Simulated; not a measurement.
Run report: CH5AlO, geometry relaxation

- system: CH5AlO
- method: RKS PBE0-D4/def2-TZVP

Figures and captions count atoms from 1; the log counts them from 0 in places.

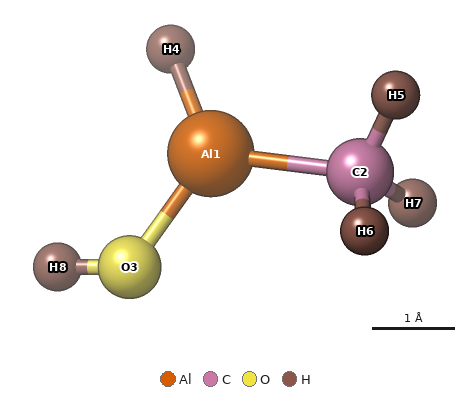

Figure 1. The starting structure (ball-and-stick view, seen at a tilt; atoms are numbered from 1 in the order of the input). Sticks mark near contacts. Bond lengths as drawn: Al–C 1.95 Å, Al–H 1.60 Å, Al–O 1.71 Å, C–H 1.09 to 1.10 Å and H–O 0.96 Å.

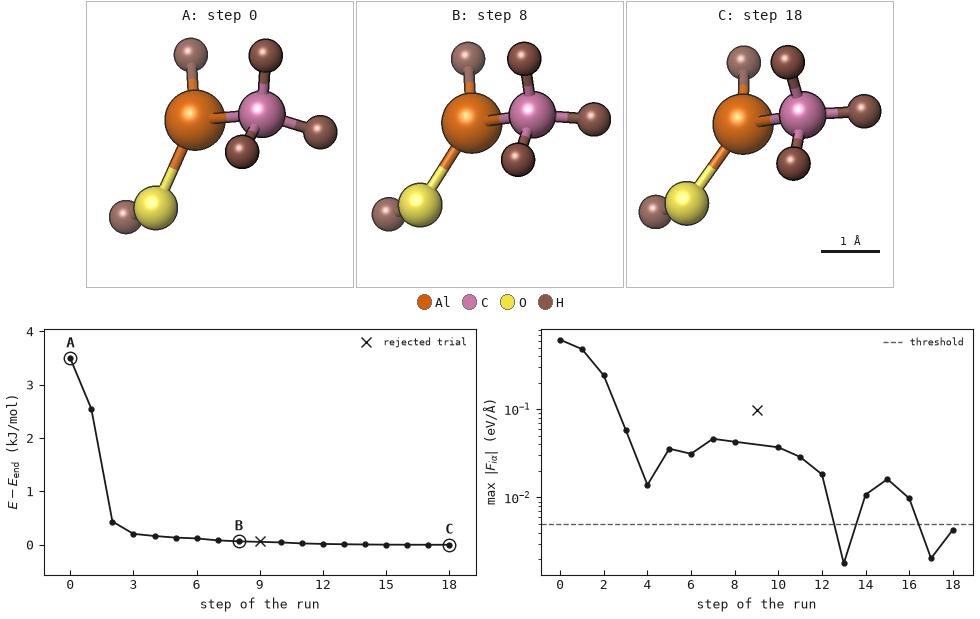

Figure 2. Frames of the relaxation (ball-and-stick view, seen at a tilt) above the curves, on which the letters mark them (the first geometry is step 0 here and step 1 in the log).

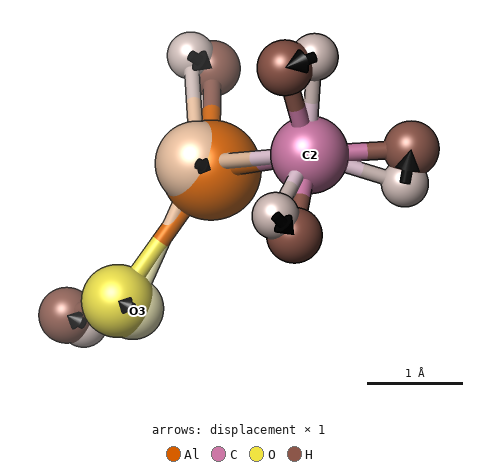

Figure 3. Start (faint) and end (solid) with the displacements as black arrows, at true length (ball-and-stick view, seen at a tilt). The two geometries are laid on each other by the best rigid fit. The largest move after the best rigid fit is that of H7, 0.37 Å. By element the largest moves are H 0.37 Å, O 0.19 Å, Al 0.18 Å, C 0.02 Å. Among the contacts that change: Al1–O3 1.708 → 1.701 Å, Al1–H4 1.596 → 1.589 Å, Al1–C2 1.946 → 1.940 Å. The energy falls by 3.49 kJ/mol in 18 geometry steps. Largest force component: 0.61 eV/Å at the start, 0.0043 eV/Å at the end. The line search rejected the trial step at point 9 (counted from 0) and went back. (Atoms are counted from 1 in the order of the input.)

These pictures come from the run below.

Input file
```yaml
crystal:
  periodic: [false, false, false]
  atoms:
    - {symbol: Al, position_ang: [-0.256392, -0.478127, -0.390406]}
    - {symbol: C, position_ang: [0.723300, -0.559684, 1.288808]}
    - {symbol: O, position_ang: [-1.959733, -0.548654, -0.285913]}
    - {symbol: H, position_ang: [0.429629, -0.685091, -1.816365]}
    - {symbol: H, position_ang: [1.718458, -0.113988, 1.206008]}
    - {symbol: H, position_ang: [0.187494, -0.048400, 2.093184]}
    - {symbol: H, position_ang: [0.861018, -1.599337, 1.604794]}
    - {symbol: H, position_ang: [-2.513988, -0.595969, -1.062513]}
basis:
  gaussian: {orbitals: def2-TZVP}
hamiltonian: {xc: pbe0, dispersion: d4}
relax: {f_tol: 0.005, max_steps: 200}
```

Launch command:
```bash
dft run in.yaml --threads 8 --pin off --events-out ev --progress --plain --max-ram 19148MiB
```

Log
```
Functional definition: PBE0
  name "PBE0"
  cite "Adamo & Barone, J. Chem. Phys. 110, 6158 (1999) doi:10.1063/1.478522"
  cite "Perdew, Burke & Ernzerhof, Phys. Rev. Lett. 77, 3865 (1996) doi:10.1103/PhysRevLett.77.3865"
  parent pbe
  parameter a = 0.25
  parameter kappa = 0.804
  parameter beta = 0.06672455060314922
  exchange = (1 - a)*pbe_x(kappa = kappa, mu = beta*pi^2/3) + a*exact_x
  correlation = pbe_c(beta = beta)
830 factors; their error is unknown
mean field evaluation 1: about -9748.1745 eV, gradient 7.5e1 eV
mean field evaluation 2: about -9729.1843 eV, gradient 1.2e2 eV
mean field evaluation 4: about -9758.6748 eV, gradient 6.8e0 eV
mean field evaluation 8: about -9758.7809 eV, gradient 2.3e-2 eV
mean field evaluation 16: about -9758.7937 eV, gradient 6.4e-5 eV
mean field -9758.79367924 eV, -358.6290529642 hartree, gradient 6.4e-5 eV, S^2 0.000000; 0 other end points of the search recorded, 0 dependent functions left out
the calculation of the forces begins
reference -9758.79371022 eV, -358.6290541026 hartree; 16, 16 occupied and 113, 113 virtual orbitals, 830 factors
relax step   1: F+E_penalty+E_count = -9758.87889310 eV  Δ(F+E_penalty+E_count) = +0.000e0 eV  max|allowed force component| = 6.133e-1 eV/Å  Δτ_max = 0.0000 Å  (24 SCF iters, accepted)
these checks for a lower state are left out or cut short: starts, cluster_reference, orbital_swaps, neighbouring_geometries, increment
830 factors; their error is unknown
mean field -9758.80377490 eV, -358.6294239730 hartree, gradient 9.5e-6 eV, S^2 0.000000; 0 other end points of the search recorded, 0 dependent functions left out
[... from here on the field's lines of each further geometry are left out, up to the last ...]
relax step   2: F+E_penalty+E_count = -9758.88870182 eV  Δ(F+E_penalty+E_count) = -9.809e-3 eV  max|allowed force component| = 4.808e-1 eV/Å  Δτ_max = 0.1619 Å  (28 SCF iters, accepted)
relax step   3: F+E_penalty+E_count = -9758.91059219 eV  Δ(F+E_penalty+E_count) = -2.189e-2 eV  max|allowed force component| = 2.414e-1 eV/Å  Δτ_max = 0.0605 Å  (27 SCF iters, accepted)
relax step   4: F+E_penalty+E_count = -9758.91298512 eV  Δ(F+E_penalty+E_count) = -2.393e-3 eV  max|allowed force component| = 5.882e-2 eV/Å  Δτ_max = 0.0295 Å  (29 SCF iters, accepted)
relax step   5: F+E_penalty+E_count = -9758.91340075 eV  Δ(F+E_penalty+E_count) = -4.156e-4 eV  max|allowed force component| = 1.389e-2 eV/Å  Δτ_max = 0.0245 Å  (29 SCF iters, accepted)
relax step   6: F+E_penalty+E_count = -9758.91371540 eV  Δ(F+E_penalty+E_count) = -3.147e-4 eV  max|allowed force component| = 3.573e-2 eV/Å  Δτ_max = 0.0454 Å  (28 SCF iters, accepted)
relax step   7: F+E_penalty+E_count = -9758.91387543 eV  Δ(F+E_penalty+E_count) = -1.600e-4 eV  max|allowed force component| = 3.129e-2 eV/Å  Δτ_max = 0.0151 Å  (28 SCF iters, accepted)
relax step   8: F+E_penalty+E_count = -9758.91425536 eV  Δ(F+E_penalty+E_count) = -3.799e-4 eV  max|allowed force component| = 4.629e-2 eV/Å  Δτ_max = 0.0543 Å  (27 SCF iters, accepted)
relax step   9: F+E_penalty+E_count = -9758.91444039 eV  Δ(F+E_penalty+E_count) = -1.850e-4 eV  max|allowed force component| = 4.287e-2 eV/Å  Δτ_max = 0.0220 Å  (29 SCF iters, accepted)
relax step  10: F+E_penalty+E_count = -9758.91436909 eV  Δ(F+E_penalty+E_count) = +7.130e-5 eV  max|allowed force component| = 9.723e-2 eV/Å  Δτ_max = 0.0656 Å  (28 SCF iters, rejected (line search))
relax step  11: F+E_penalty+E_count = -9758.91465048 eV  Δ(F+E_penalty+E_count) = -2.101e-4 eV  max|allowed force component| = 3.708e-2 eV/Å  Δτ_max = 0.0322 Å  (29 SCF iters, accepted)
relax step  12: F+E_penalty+E_count = -9758.91484783 eV  Δ(F+E_penalty+E_count) = -1.973e-4 eV  max|allowed force component| = 2.883e-2 eV/Å  Δτ_max = 0.0428 Å  (28 SCF iters, accepted)
relax step  13: F+E_penalty+E_count = -9758.91494447 eV  Δ(F+E_penalty+E_count) = -9.665e-5 eV  max|allowed force component| = 1.829e-2 eV/Å  Δτ_max = 0.0039 Å  (30 SCF iters, accepted)
relax step  14: F+E_penalty+E_count = -9758.91500825 eV  Δ(F+E_penalty+E_count) = -6.377e-5 eV  max|allowed force component| = 1.791e-3 eV/Å  Δτ_max = 0.0077 Å  (29 SCF iters, accepted)
relax step  15: F+E_penalty+E_count = -9758.91505364 eV  Δ(F+E_penalty+E_count) = -4.540e-5 eV  max|allowed force component| = 1.078e-2 eV/Å  Δτ_max = 0.0206 Å  (29 SCF iters, accepted)
relax step  16: F+E_penalty+E_count = -9758.91508416 eV  Δ(F+E_penalty+E_count) = -3.052e-5 eV  max|allowed force component| = 1.615e-2 eV/Å  Δτ_max = 0.0249 Å  (27 SCF iters, accepted)
relax step  17: F+E_penalty+E_count = -9758.91509820 eV  Δ(F+E_penalty+E_count) = -1.404e-5 eV  max|allowed force component| = 9.790e-3 eV/Å  Δτ_max = 0.0042 Å  (29 SCF iters, accepted)
relax step  18: F+E_penalty+E_count = -9758.91510719 eV  Δ(F+E_penalty+E_count) = -8.987e-6 eV  max|allowed force component| = 2.044e-3 eV/Å  Δτ_max = 0.0086 Å  (29 SCF iters, accepted)
the calculation of the forces begins
reference -9758.82997767 eV, -358.6303869069 hartree; 16, 16 occupied and 113, 113 virtual orbitals, 830 factors
relax step  19: F+E_penalty+E_count = -9758.91510567 eV  Δ(F+E_penalty+E_count) = +1.520e-6 eV  max|allowed force component| = 4.308e-3 eV/Å  Δτ_max = 0.0053 Å  (29 SCF iters, accepted)
830 factors; their error is unknown
mean field evaluation 160: about -9758.8299 eV, gradient 6.3e-5 eV
mean field -9758.82994663 eV, -358.6303857661 hartree, gradient 4.9e-5 eV, S^2 0.000000; 1 other end points of the search recorded, 0 dependent functions left out
the calculation of the forces begins
reference -9758.82997767 eV, -358.6303869069 hartree; 16, 16 occupied and 113, 113 virtual orbitals, 830 factors
Total energy: -9758.91513671 eV, -358.6335164438 hartree
Atom 0 at    -0.269139    -0.653396    -0.372358 Å, force    -0.002786    -0.004308     0.000615 eV/Å
Atom 1 at     0.718065    -0.577028     1.296481 Å, force     0.000147     0.000190    -0.001067 eV/Å
Atom 2 at    -1.942149    -0.353697    -0.312656 Å, force     0.000636     0.001676    -0.000384 eV/Å
Atom 3 at     0.386254    -0.979716    -1.782870 Å, force     0.001151     0.001596     0.000522 eV/Å
Atom 4 at     1.511256     0.176229     1.250735 Å, force     0.000794     0.000405     0.000871 eV/Å
Atom 5 at     0.071094    -0.336354     2.142961 Å, force    -0.000041     0.000250    -0.000741 eV/Å
Atom 6 at     1.210287    -1.532161     1.506699 Å, force    -0.000070     0.000476    -0.000331 eV/Å
Atom 7 at    -2.495881    -0.373127    -1.091394 Å, force     0.000169    -0.000287     0.000515 eV/Å
Dipole moment:     0.035992    -0.023748    -0.123656 e Å
```

Trajectory as extended XYZ (Å, eV, eV/Å), 13 of the 19 frames kept, from step=1 to step=19
```
8
Properties=species:S:1:pos:R:3:forces:R:3 step=1 energy=-9758.87889
Al   -0.2564   -0.4781   -0.3904   -0.0836  -0.6133   0.0611
C     0.7233   -0.5597    1.2888   -0.0205   0.2758  -0.0157
O    -1.9597   -0.5487   -0.2859    0.1989   0.1749  -0.0164
H     0.4296   -0.6851   -1.8164   -0.0570   0.2039   0.0387
H     1.7185   -0.1140    1.2060    0.0088  -0.0155   0.0205
H     0.1875   -0.0484    2.0932    0.0142  -0.0156   0.0157
H     0.8610   -1.5993    1.6048   -0.0341  -0.0141  -0.0753
H    -2.5140   -0.5960   -1.0625   -0.0267   0.0039  -0.0286
8
Properties=species:S:1:pos:R:3:forces:R:3 step=3 energy=-9758.91059
Al   -0.2549   -0.5794   -0.3859   -0.1988   0.0174   0.0355
C     0.7253   -0.5651    1.2942   -0.0189   0.0240  -0.0474
O    -1.9623   -0.5108   -0.2881    0.2414  -0.0274  -0.0670
H     0.4172   -0.6741   -1.8282   -0.0335   0.0012   0.0633
H     1.7005   -0.0780    1.2027   -0.0165  -0.0233  -0.0096
H     0.1649   -0.0668    2.0897   -0.0082  -0.0184  -0.0228
H     0.9099   -1.5938    1.6237    0.0172   0.0093   0.0123
H    -2.5108   -0.5613   -1.0705    0.0173   0.0172   0.0356
8
Properties=species:S:1:pos:R:3:forces:R:3 step=4 energy=-9758.91299
Al   -0.2621   -0.5888   -0.3773    0.0229  -0.0043  -0.0588
C     0.7232   -0.5673    1.2928    0.0154  -0.0005   0.0238
O    -1.9590   -0.5087   -0.2943    0.0011   0.0008  -0.0030
H     0.4136   -0.6944   -1.8151   -0.0170   0.0011   0.0329
H     1.6861   -0.0573    1.1949   -0.0168  -0.0066  -0.0026
H     0.1563   -0.0862    2.0934   -0.0037   0.0006   0.0021
H     0.9390   -1.5907    1.6200    0.0051   0.0058  -0.0011
H    -2.5073   -0.5359   -1.0768   -0.0071   0.0032   0.0068
8
Properties=species:S:1:pos:R:3:forces:R:3 step=5 energy=-9758.91340
Al   -0.2606   -0.5952   -0.3795    0.0102  -0.0019  -0.0084
C     0.7226   -0.5687    1.2936   -0.0139   0.0003  -0.0105
O    -1.9563   -0.4961   -0.2952    0.0051   0.0004   0.0021
H     0.4156   -0.7169   -1.8132   -0.0064  -0.0016   0.0058
H     1.6732   -0.0366    1.1971   -0.0008   0.0007   0.0076
H     0.1437   -0.1050    2.0959    0.0053  -0.0018   0.0024
H     0.9618   -1.5892    1.6123    0.0064   0.0016   0.0032
H    -2.5102   -0.5214   -1.0735   -0.0059   0.0022  -0.0023
8
Properties=species:S:1:pos:R:3:forces:R:3 step=7 energy=-9758.91388
Al   -0.2590   -0.6106   -0.3820   -0.0036   0.0026   0.0313
C     0.7208   -0.5714    1.2941    0.0035  -0.0043  -0.0078
O    -1.9510   -0.4665   -0.2989   -0.0048   0.0029   0.0091
H     0.4159   -0.7736   -1.8098    0.0059  -0.0054  -0.0177
H     1.6417    0.0140    1.2070   -0.0220  -0.0124   0.0137
H     0.1177   -0.1528    2.1041    0.0209  -0.0123  -0.0133
H     1.0187   -1.5833    1.5932   -0.0071   0.0307  -0.0071
H    -2.5151   -0.4851   -1.0699    0.0071  -0.0017  -0.0082
8
Properties=species:S:1:pos:R:3:forces:R:3 step=9 energy=-9758.91444
Al   -0.2611   -0.6254   -0.3797   -0.0130   0.0001  -0.0108
C     0.7193   -0.5718    1.2939    0.0331  -0.0055   0.0402
O    -1.9485   -0.4290   -0.3034    0.0006   0.0076   0.0082
H     0.4092   -0.8486   -1.8038   -0.0027   0.0007   0.0071
H     1.6008    0.0753    1.2249   -0.0388  -0.0267   0.0004
H     0.0960   -0.2165    2.1191    0.0208  -0.0131  -0.0283
H     1.0865   -1.5701    1.5613   -0.0134   0.0429  -0.0126
H    -2.5125   -0.4432   -1.0746    0.0136  -0.0059  -0.0042
8
Properties=species:S:1:pos:R:3:forces:R:3 step=10 energy=-9758.91437 accepted=F
Al   -0.2662   -0.6387   -0.3751   -0.0299   0.0326  -0.0095
C     0.7192   -0.5732    1.2958    0.0378  -0.0368   0.0613
O    -1.9477   -0.3818   -0.3088    0.0284  -0.0261  -0.0115
H     0.3998   -0.9089   -1.7936   -0.0089  -0.0083   0.0131
H     1.5635    0.1245    1.2362   -0.0649  -0.0519   0.0080
H     0.0824   -0.2727    2.1338    0.0522  -0.0171  -0.0579
H     1.1447   -1.5576    1.5335   -0.0321   0.0972  -0.0164
H    -2.5059   -0.4209   -1.0840    0.0174   0.0104   0.0130
8
Properties=species:S:1:pos:R:3:forces:R:3 step=11 energy=-9758.91465
Al   -0.2636   -0.6238   -0.3774   -0.0120  -0.0371   0.0013
C     0.7196   -0.5718    1.2951    0.0043   0.0018   0.0148
O    -1.9495   -0.4105   -0.3052    0.0063   0.0118  -0.0006
H     0.4028   -0.8796   -1.7976   -0.0004   0.0125   0.0029
H     1.5840    0.0968    1.2311   -0.0092  -0.0068   0.0050
H     0.0917   -0.2429    2.1269    0.0112  -0.0026  -0.0134
H     1.1118   -1.5640    1.5460   -0.0069   0.0210  -0.0114
H    -2.5070   -0.4335   -1.0811    0.0068  -0.0006   0.0014
8
Properties=species:S:1:pos:R:3:forces:R:3 step=13 energy=-9758.91494
Al   -0.2679   -0.6385   -0.3735   -0.0111   0.0053   0.0033
C     0.7191   -0.5738    1.2964   -0.0009  -0.0122   0.0017
O    -1.9498   -0.3888   -0.3071    0.0183  -0.0040  -0.0118
H     0.3953   -0.9133   -1.7917   -0.0023  -0.0005   0.0045
H     1.5585    0.1264    1.2356   -0.0063  -0.0038   0.0019
H     0.0849   -0.2760    2.1346    0.0059  -0.0009  -0.0068
H     1.1489   -1.5536    1.5322   -0.0027   0.0146  -0.0017
H    -2.4994   -0.4117   -1.0889   -0.0009   0.0014   0.0091
8
Properties=species:S:1:pos:R:3:forces:R:3 step=15 energy=-9758.91505
Al   -0.2676   -0.6447   -0.3739    0.0047  -0.0037   0.0000
C     0.7183   -0.5757    1.2959    0.0099   0.0045   0.0063
O    -1.9452   -0.3753   -0.3095   -0.0047   0.0022   0.0021
H     0.3937   -0.9394   -1.7885    0.0001   0.0002  -0.0011
H     1.5397    0.1465    1.2412   -0.0108  -0.0093   0.0018
H     0.0776   -0.2994    2.1366    0.0061  -0.0036  -0.0052
H     1.1736   -1.5457    1.5231   -0.0048   0.0098  -0.0019
H    -2.5003   -0.3956   -1.0872   -0.0004  -0.0001  -0.0020
8
Properties=species:S:1:pos:R:3:forces:R:3 step=16 energy=-9758.91508
Al   -0.2685   -0.6506   -0.3730   -0.0006  -0.0009  -0.0027
C     0.7180   -0.5767    1.2962    0.0155   0.0011   0.0092
O    -1.9435   -0.3628   -0.3114    0.0016   0.0008   0.0034
H     0.3904   -0.9626   -1.7853   -0.0011   0.0002   0.0012
H     1.5232    0.1642    1.2460   -0.0148  -0.0128   0.0025
H     0.0731   -0.3206    2.1402    0.0087  -0.0038  -0.0079
H     1.1955   -1.5383    1.5140   -0.0089   0.0162  -0.0026
H    -2.4984   -0.3819   -1.0892   -0.0004  -0.0006  -0.0031
8
Properties=species:S:1:pos:R:3:forces:R:3 step=17 energy=-9758.91510
Al   -0.2687   -0.6514   -0.3729   -0.0020   0.0002  -0.0019
C     0.7180   -0.5767    1.2962    0.0098  -0.0005   0.0061
O    -1.9431   -0.3604   -0.3118    0.0019   0.0001   0.0022
H     0.3893   -0.9666   -1.7848   -0.0006   0.0000   0.0015
H     1.5204    0.1670    1.2473   -0.0083  -0.0073   0.0010
H     0.0729   -0.3244    2.1410    0.0038  -0.0015  -0.0048
H     1.1989   -1.5367    1.5123   -0.0047   0.0093  -0.0022
H    -2.4979   -0.3800   -1.0897    0.0002  -0.0003  -0.0019
8
Properties=species:S:1:pos:R:3:forces:R:3 step=19 energy=-9758.91511
Al   -0.2691   -0.6534   -0.3724   -0.0028  -0.0043   0.0006
C     0.7181   -0.5770    1.2965    0.0001   0.0002  -0.0011
O    -1.9421   -0.3537   -0.3127    0.0006   0.0017  -0.0004
H     0.3863   -0.9797   -1.7829    0.0012   0.0016   0.0005
H     1.5113    0.1762    1.2507    0.0008   0.0004   0.0009
H     0.0711   -0.3364    2.1430    0.0000   0.0003  -0.0007
H     1.2103   -1.5322    1.5067   -0.0001   0.0005  -0.0003
H    -2.4959   -0.3731   -1.0914    0.0002  -0.0003   0.0005
```

Key numbers

| quantity | value |
| --- | --- |
| outcome | converged |
| total energy | −9758.9151 eV |
| mean-field energy | −9758.8300 eV |
| dispersion energy | −0.0852 eV |
| SCF solution under orbital rotations | stable |
| largest force (length of the vector) at the end | 0.005 eV/Å |
| dipole moment | 0.63 D |
| hardware | 8 threads of Arm Neoverse V1, 23 GiB of memory available, shared host |
| wall time | 12 s (CPU time 76 s) |
| peak memory | 0.5 GiB |
